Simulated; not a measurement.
**Run report: Sb, single-point calculation**

- system: Sb (slab, 12 atoms in the cell)
- method: DFT PBE+D3(BJ), scalar-relativistic, plane waves, PAW, no spin polarisation

The structure derives from an entry of the Crystallography Open Database. It belongs to a series of runs on one base structure; here: the slab at its places in the relaxed adsorbed structure. Figures and captions count atoms from 1; the log counts them from 0 in places.

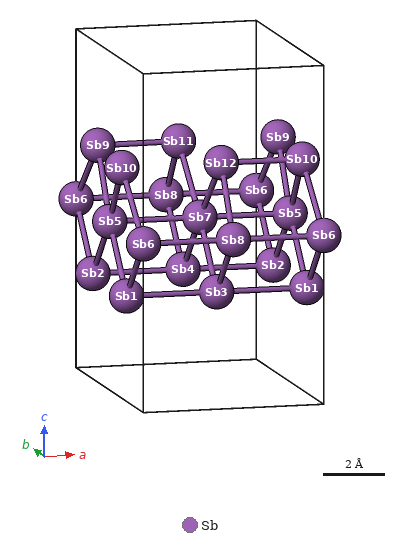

Figure 1. The structure as given in the input (ball-and-stick view of the cell of the calculation, with the vacuum cut short, seen slightly off an axis; atoms are numbered from 1 in the order of the input). Near neighbours in the crystal (not all of them lie inside the picture): Sb has 4 Sb at 3.01 to 3.06 Å; Sb has 6 Sb at 3.01 to 3.08 Å; Sb has 3 Sb at 2.74 to 3.08 Å.

### Input
```yaml
crystal:
  lattice:
    - [6.122947838, 0.0, 0.0]
    - [0.0, 8.6591558742, 0.0]
    - [0.0, 0.0, 22.3295779371]
  atoms:
    - { symbol: Sb, position: [0.0, 0.25, 0.3582691989] }
    - { symbol: Sb, position: [0.0, 0.75, 0.3582691989] }
    - { symbol: Sb, position: [0.5, 0.25, 0.3582691989] }
    - { symbol: Sb, position: [0.5, 0.75, 0.3582691989] }
    - { symbol: Sb, position: [-0.0002298346, 0.4980397263, 0.4528493848] }
    - { symbol: Sb, position: [0.0010567931, 0.0006173727, 0.4528187029] }
    - { symbol: Sb, position: [0.4998915217, 0.498586157, 0.4529760421] }
    - { symbol: Sb, position: [0.4991341285, 0.0004633603, 0.4529515391] }
    - { symbol: Sb, position: [0.0271887019, 0.7501278264, 0.5492613386] }
    - { symbol: Sb, position: [-0.0264358805, 0.2492556781, 0.5504201702] }
    - { symbol: Sb, position: [0.4746708373, 0.7492905062, 0.55011876] }
    - { symbol: Sb, position: [0.5256292676, 0.2503935185, 0.5507940817] }
basis:
  ecutwfc: 420
kpoints:
  mp_grid: { grid: [3, 2, 1] }
hamiltonian:
  xc: pbe
  dispersion: d3bj
scf:
  occupations: { method: gaussian, width: 0.1 }
output:
  forces: true
  eigenvalues: true
  write_density: true
  volumetric_format: npy
efield:
  axis: 3
  dipole_correction: true
  ramp_width: 0.04
```

Run on 4 threads of Arm Neoverse V2, 24 GiB of memory available, shared host.

Launched with:
```bash
dft run input.yaml --threads 4 --pin off --max-ram 10240MiB --backend cpu --events-out ev --progress --plain --runs-dir out
```

### The program's output
```
Engine: dft, aarch64-unknown-linux-gnu
Pseudopotentials: kind: paw
Pseudopotential: Sb, paw, valence charge 15, recommended cutoff 420 eV (normal), Sb.paw
Functional definition: PBE
  parameter kappa = 0.804
  parameter beta = 0.06672455060314922
  exchange = pbe_x(kappa = kappa, mu = beta*pi^2/3)
  correlation = pbe_c(beta = beta)
Crystal: 12 atoms, lattice volume = 1183.904 Å³
Basis set: ecut = 420 eV, 23123 PW (Γ), exchange–correlation on 90×120×300 points (8 copies of the dense FFT grid, shifted against one another)
Bands: 108, of which v1, the nominal top of the filled ones, is band 90 counted from 1 (89 counted from 0)
Symmetry: 1 space group operations
Space group: P1 (ITA 1), of the structure as read, at distance tolerance 1.1e-4 Å
k-points: 4 of 6 (time reversal used)
Non-local potential: Sb, projectors of the file, l = 0: 2, l = 1: 2, l = 2: 2, l = 3: 2
PAW form: soft (Blöchl's): semilocal exchange-correlation on the pseudo side does not see the compensation charge
PAW one-centre angular grid: Sb, 590 points (default); XC on 64 Gauss nodes
Initial density: superposition of atomic densities (neutral atoms: chi_scale 0, normalization atom), corrected by the library's trained network
Initial wavefunctions: pseudopotential atomic-orbital guess
Functional: x = pbe(κ = 0.804, μ = 0.2195149727645171), c = pbe(β = 0.06672455060314922)
SCF iter   1: F=—  HF=-77814.780712 eV  |F-HF|=—  |Δ(HF+E_count)|=         —  Δρ=1.55e-3  dr2=5.10e-2  ethr=1.77e-3  p=0.001 e·Å  D=1.40e-4 V/Å  ΔV_dip=-0.00 eV  dr2_dipole=1.73e-5  V_vac-E_F(+/−)=4.61/4.61 eV  ⟨swp⟩=11.8  Hψ=2087  notcnv=0  defer=3
efield: sawtooth ramp at fractional position 0.9345 (placed from the atoms, in the widest stretch of the axis that holds none; the zero of the levels goes with the place), width 0.0400; the density the first Hamiltonian is built on has a dipole p = 0.001 e·Å; the dipole correction subtracts the counter field D = 1.40e-4 V/Å, which shifts the + side's vacuum level by -0.00 eV against the − side's; the planar-averaged density in the ramp window peaks in size at 1.1e-6 e/Å³
preconditioner: auto → LDOS  [insulator: Δε(μ)=0.226 eV  Ē_g=7.414 eV  σ=0.100 eV  W_gap=0.89  n_scr=156 (ndim 8)  ℏωp=8.4 eV  f_vac=0.636  D(μ)=2.76/eV (n_scr^D=4)  ε∞_Penn≈2.3  β→1.0]
SCF iter   2: F=—  HF=-77814.776361 eV  |F-HF|=—  |Δ(HF+E_count)|=   4.35e-3  Δρ=9.13e-4  dr2=2.52e-2  ethr=2.83e-5  p=-0.006 e·Å  D=-9.81e-4 V/Å  ΔV_dip=0.02 eV  dr2_dipole=6.07e-5  V_vac-E_F(+/−)=4.51/4.49 eV  ⟨swp⟩=2.8  Hψ=802  notcnv=0  defer=20
SCF iter   3: F=—  HF=-77814.771425 eV  |F-HF|=—  |Δ(HF+E_count)|=   4.94e-3  Δρ=3.64e-4  dr2=2.39e-3  ethr=1.40e-5  p=-0.006 e·Å  D=-8.65e-4 V/Å  ΔV_dip=0.02 eV  dr2_dipole=2.58e-10  V_vac-E_F(+/−)=4.49/4.47 eV  ⟨swp⟩=2.0  Hψ=667  notcnv=0  defer=20
SCF iter   4: F=—  HF=-77814.771003 eV  |F-HF|=—  |Δ(HF+E_count)|=   4.22e-4  Δρ=8.54e-5  dr2=9.94e-5  ethr=1.33e-6  p=-0.006 e·Å  D=-8.67e-4 V/Å  ΔV_dip=0.02 eV  dr2_dipole=6.81e-7  V_vac-E_F(+/−)=4.49/4.47 eV  ⟨swp⟩=2.0  Hψ=669  notcnv=0  defer=20
SCF iter   5: F=—  HF=-77814.770895 eV  |F-HF|=—  |Δ(HF+E_count)|=   1.08e-4  Δρ=2.03e-5  dr2=6.11e-6  ethr=5.52e-8  p=-0.006 e·Å  D=-8.56e-4 V/Å  ΔV_dip=0.02 eV  dr2_dipole=2.65e-9  V_vac-E_F(+/−)=4.48/4.46 eV  ⟨swp⟩=2.0  Hψ=669  notcnv=0  defer=20
SCF iter   6: F=—  HF=-77814.770901 eV  |F-HF|=—  |Δ(HF+E_count)|=   5.92e-6  Δρ=7.34e-6  dr2=8.75e-7  ethr=3.39e-9  p=-0.006 e·Å  D=-8.58e-4 V/Å  ΔV_dip=0.02 eV  dr2_dipole=3.34e-9  V_vac-E_F(+/−)=4.48/4.46 eV  ⟨swp⟩=2.2  Hψ=672  notcnv=0  defer=20
SCF iter   7: F=-77814.770902 eV  HF=-77814.770902 eV  |F-HF|=9.71e-8  |Δ(HF+E_count)|=   5.36e-7  Δρ=2.23e-6  dr2=8.07e-8  ethr=5.56e-11  p=-0.006 e·Å  D=-8.56e-4 V/Å  ΔV_dip=0.02 eV  dr2_dipole=2.34e-10  V_vac-E_F(+/−)=4.48/4.46 eV  ⟨swp⟩=22.5  Hψ=2654  notcnv=0
SCF 1 converged in 7 iterations: F = -77814.770902 eV  dr2 = 8.07e-8
  greatest PAW one-centre occupation: 0.996 electrons in one spin orbital (limit 2), on the Sb atom at site 10 (counted from 0), in its partial waves of l = 2
SCF converged after 7 iterations
Free energy (F): -77814.770902 eV
Harris-Foulkes:  -77814.770902 eV  (|F-HF|=9.71e-8)
Internal energy: -77814.752238 eV  (E = F + TS)
E sigma→0 (E₀):  -77814.761570 eV
Entropy (-TS):   -0.018664 eV (-1.555 meV/atom)
Fermi energy:    -0.148740 eV
Dipole field:    D = -0.000864 V/Å  (p = -0.005654 e·Å, saw-weighted, corrected)
Work function:   Φ+ = 4.4818 eV   Φ− = 4.4625 eV
Levels:          The Fermi level and band energies are counted from a zero that moves with the ramp; work functions are not
--- Per-component energies (eV) ---
  E_band       = -3780.075545
  E_kinetic    = 2475.624575
  E_local      = -126211.171397  (includes V_loc(G=0)·N_el)
  E_nonlocal   = 4344.283723
  E_hartree    = 61343.596590
  E_xc         = -1655.554087
  E_vxc        = -1146.751933  (∫ρ·V_xc dr)
  E_paw        = -54901.896063  (= ΣΔE_a)
  E_vpaw       = -5929.212204  (= ΣTr[D̂ρ^β])
  E_aug_tail   = -0.000018  (compensation charges beyond the density's cutoff)
  E_efield     = 0.000002  (sawtooth field / dipole correction)
  E_vefield    = -0.002633  (∫n·V_field dr)
  E_ewald      = 36794.193937
  E_disp       = -3.829501  (pairwise vdW)
  E_smearing   = -0.018664  (= −TS)
  E_closure    = 0.000000  (closes the sum)
  Σ components = -77814.770902   (vs F -77814.770902, Δ=0.00e0)
--- Forces (eV/Å), atoms counted from 1 ---
  atom   1  Sb     0.42200283    -0.01132222    -0.03431029
  atom   2  Sb    -0.42607371    -0.01441541     0.03405469
  atom   3  Sb    -0.40913171    -0.01228848    -0.02152737
  atom   4  Sb     0.41825151    -0.00863638     0.03794058
  atom   5  Sb     0.00562565     0.03938859    -0.01718263
  atom   6  Sb    -0.02054410    -0.00490598    -0.02835945
  atom   7  Sb    -0.00371236     0.02438610    -0.02532187
  atom   8  Sb     0.02092558    -0.00187987    -0.00999114
  atom   9  Sb     0.00106655    -0.01304097     0.05766908
  atom  10  Sb    -0.00324305     0.00864320     0.02147549
  atom  11  Sb    -0.01104210     0.01052784    -0.00361385
  atom  12  Sb     0.00587484    -0.01645793    -0.01081143
  max |Σ_I F_I| component: 2.18e-5 eV/Å
--- Band table (eV) ---
  k-point 0: bands = ["-29.3133", "-29.3112", "-29.2624", "-29.2552", "-29.2464", "-29.2448", "-29.2440", "-29.2431", "-29.2412", "-29.2356", "-29.2310", "-29.2252", "-29.2220", "-29.2169", "-29.1876", "-29.1871", "-29.1852", "-29.1842", "-29.1379", "-29.1289", "-29.0126", "-29.0080", "-29.0035", "-28.9940", "-28.9449", "-28.9404", "-28.9302", "-28.9246", "-28.9242", "-28.9208", "-28.9168", "-28.9167", "-28.9158", "-28.9138", "-28.9087", "-28.9083", "-28.9063", "-28.9052", "-28.9022", "-28.9004", "-28.8884", "-28.8833", "-28.8811", "-28.8802", "-28.8789", "-28.8755", "-28.8736", "-28.8735", "-28.8723", "-28.8673", "-28.8660", "-28.8622", "-28.8204", "-28.8144", "-28.8061", "-28.8055", "-28.8010", "-28.7993", "-28.7214", "-28.7157", "-12.1340", "-10.5461", "-10.4346", "-10.3966", "-9.8827", "-9.4986", "-8.3636", "-7.8886", "-7.6044", "-7.5912", "-6.9370", "-5.3277", "-5.2396", "-4.7790", "-4.3113", "-3.9727", "-3.6561", "-3.6406", "-3.4028", "-2.9939", "-2.7982", "-2.5751", "-2.2409", "-1.8656", "-1.7236", "-1.3920", "-1.2645", "-0.9391", "-0.8899", "-0.5825", "0.8868", "0.9071", "1.0443", "1.2477", "1.3586", "1.6715", "1.8009", "2.5446", "3.0953", "3.2717", "3.2946", "3.5515", "3.9986", "4.0403", "4.1445", "4.2279", "4.2340", "4.8006"]
  k-point 1: bands = ["-29.3123", "-29.3122", "-29.2547", "-29.2543", "-29.2459", "-29.2455", "-29.2445", "-29.2444", "-29.2422", "-29.2421", "-29.2268", "-29.2264", "-29.2212", "-29.2208", "-29.1874", "-29.1874", "-29.1847", "-29.1847", "-29.1335", "-29.1335", "-29.0120", "-29.0054", "-29.0039", "-28.9991", "-28.9448", "-28.9404", "-28.9302", "-28.9246", "-28.9208", "-28.9195", "-28.9166", "-28.9158", "-28.9144", "-28.9104", "-28.9086", "-28.9077", "-28.9062", "-28.9036", "-28.9021", "-28.9003", "-28.8883", "-28.8831", "-28.8803", "-28.8790", "-28.8787", "-28.8758", "-28.8736", "-28.8735", "-28.8723", "-28.8720", "-28.8694", "-28.8673", "-28.8193", "-28.8141", "-28.8061", "-28.8055", "-28.8010", "-28.7993", "-28.7210", "-28.7161", "-11.7010", "-11.6849", "-10.1986", "-10.1921", "-9.0548", "-9.0331", "-8.9789", "-8.9655", "-7.3166", "-7.3074", "-6.0688", "-6.0547", "-4.8637", "-4.8510", "-4.1708", "-4.1495", "-3.8079", "-3.8012", "-3.4322", "-3.4289", "-2.6517", "-2.6440", "-1.8513", "-1.8251", "-1.6662", "-1.6463", "-1.4849", "-1.4784", "-0.7171", "-0.7081", "0.6948", "0.7173", "1.5040", "1.5112", "1.8349", "1.8446", "2.3194", "2.3359", "3.5311", "3.5482", "3.9812", "3.9822", "4.1497", "4.1700", "4.2786", "4.2933", "4.2993", "4.3007"]
  k-point 2: bands = ["-29.2692", "-29.2660", "-29.2609", "-29.2566", "-29.2433", "-29.2378", "-29.2311", "-29.2306", "-29.2299", "-29.2275", "-29.2274", "-29.2264", "-29.2205", "-29.2183", "-29.2019", "-29.2014", "-29.1996", "-29.1985", "-29.1809", "-29.1747", "-28.9882", "-28.9813", "-28.9606", "-28.9527", "-28.9312", "-28.9272", "-28.9222", "-28.9207", "-28.9174", "-28.9167", "-28.9164", "-28.9149", "-28.9146", "-28.9103", "-28.9076", "-28.9066", "-28.9034", "-28.9023", "-28.9006", "-28.8971", "-28.8968", "-28.8959", "-28.8876", "-28.8810", "-28.8797", "-28.8789", "-28.8780", "-28.8777", "-28.8735", "-28.8708", "-28.8657", "-28.8644", "-28.8633", "-28.8594", "-28.8127", "-28.8123", "-28.8076", "-28.8061", "-28.7450", "-28.7400", "-11.7242", "-10.6216", "-10.1274", "-10.0796", "-9.9456", "-9.5009", "-8.9504", "-8.6704", "-8.5193", "-8.2283", "-7.6487", "-6.5657", "-4.3838", "-3.8472", "-3.3628", "-3.3014", "-2.8710", "-2.6116", "-2.4264", "-1.9586", "-1.8977", "-1.6595", "-1.6019", "-1.3293", "-1.2847", "-1.2586", "-0.9842", "-0.8305", "-0.5530", "-0.2384", "0.0487", "0.2430", "0.4585", "0.6058", "0.6937", "1.3381", "2.0183", "2.1001", "2.2761", "2.3156", "2.4533", "2.5056", "2.9693", "3.0933", "3.2482", "3.3947", "3.6998", "4.0819"]
  k-point 3: bands = ["-29.2678", "-29.2675", "-29.2527", "-29.2520", "-29.2479", "-29.2471", "-29.2303", "-29.2302", "-29.2288", "-29.2286", "-29.2249", "-29.2243", "-29.2226", "-29.2220", "-29.2017", "-29.2017", "-29.1991", "-29.1990", "-29.1779", "-29.1778", "-28.9883", "-28.9815", "-28.9602", "-28.9558", "-28.9311", "-28.9269", "-28.9207", "-28.9174", "-28.9172", "-28.9169", "-28.9149", "-28.9130", "-28.9126", "-28.9103", "-28.9065", "-28.9043", "-28.9028", "-28.9025", "-28.9020", "-28.8972", "-28.8970", "-28.8962", "-28.8876", "-28.8811", "-28.8798", "-28.8784", "-28.8781", "-28.8766", "-28.8739", "-28.8735", "-28.8708", "-28.8698", "-28.8613", "-28.8577", "-28.8127", "-28.8123", "-28.8076", "-28.8061", "-28.7448", "-28.7400", "-11.2978", "-11.2842", "-10.1813", "-10.1625", "-9.7312", "-9.7180", "-8.6754", "-8.6661", "-8.2058", "-8.2035", "-7.2007", "-7.1908", "-3.7449", "-3.7231", "-3.3829", "-3.3791", "-2.9312", "-2.9159", "-2.6205", "-2.5981", "-2.3366", "-2.3317", "-1.4849", "-1.4833", "-1.2561", "-1.2357", "-0.5896", "-0.5800", "-0.3859", "-0.3822", "-0.0400", "-0.0238", "0.9453", "0.9543", "1.1222", "1.1350", "1.9200", "1.9303", "2.5344", "2.5370", "2.8798", "2.8920", "3.1758", "3.1883", "3.6284", "3.6342", "3.9441", "3.9601"]
```

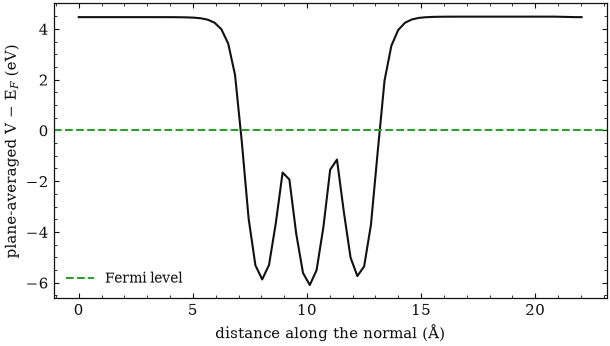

Figure 2. Plane average of the electrostatic potential energy of an electron across the cell, from the Fermi level. The vacuum level lies 4.48 eV above the Fermi level.

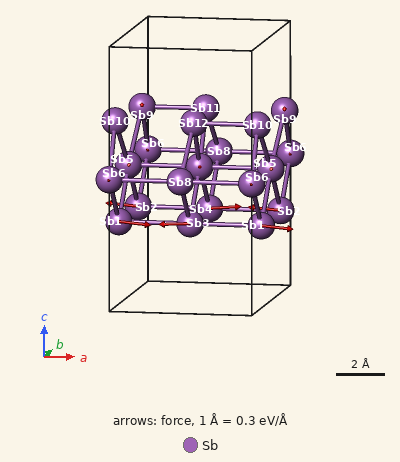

Figure 3. Forces on the atoms as red arrows (ball-and-stick view of the cell of the calculation, with the vacuum cut short, seen slightly off an axis; atoms are numbered from 1 in the order of the input); the smallest are left out. The largest act on Sb2 (0.43 eV/Å); Sb1, Sb4 (0.42 eV/Å); Sb3 (0.41 eV/Å). The geometry is not a stationary point of this energy.

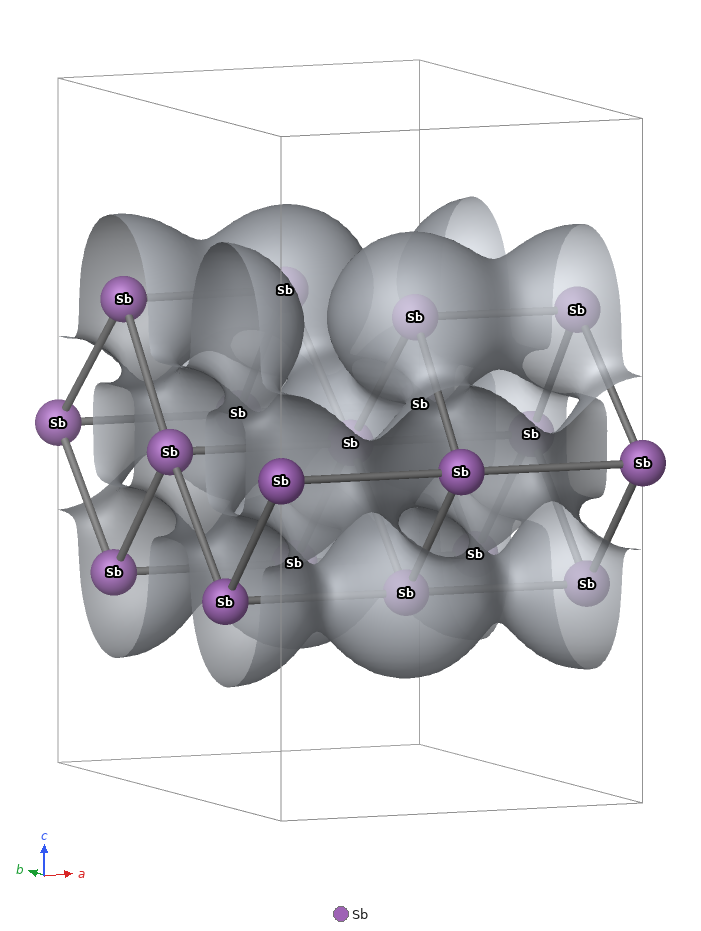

Figure 4. Isosurface of the valence charge density (pseudo) at 0.2 e/Å³ (grey), seen slightly off an axis. Sticks mark near contacts. At this value the density is joined into sheets; it holds about 90 % of the electrons treated as valence (semicore included). On the grid the lowest density along these lines, outside the cores, is 0.43 e/Å³ (Sb–Sb, 2.74 Å), 0.3 e/Å³ (Sb–Sb, 3.01 Å) and 0.27 e/Å³ (Sb–Sb, 3.06 Å). In a PAW calculation such maps are meaningful between the atoms, not at the nuclei.

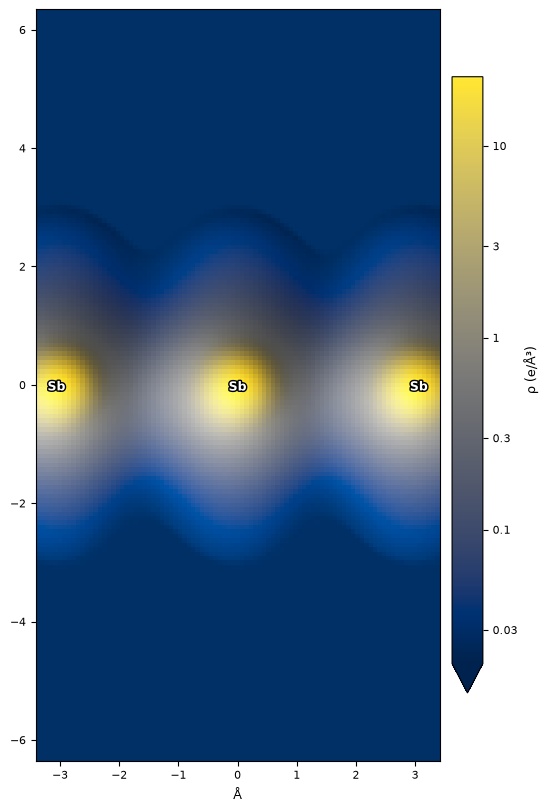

Figure 5. Valence charge density (pseudo) on the (010) plane of the calculation cell, a cut from vacuum to vacuum. The section cuts through Sb sites. Sb–Sb (3.06 Å): ρ is about 0.28 e/Å³ halfway. The density dies away to nearly zero in the vacuum.

### Summary

- outcome: converged
- electrons treated: 180
- free energy: −77814.7709 eV
- work function, top face: 4.48 eV
- work function, bottom face: 4.46 eV
- Fermi energy: −0.149 eV
- gap on the k-point mesh: 0.20 eV
- work function (upper face): 4.48 eV
- largest force (length of the vector): 0.428 eV/Å
- wall time: 13 s (CPU time 41 s)
- peak memory: 2.1 GiB
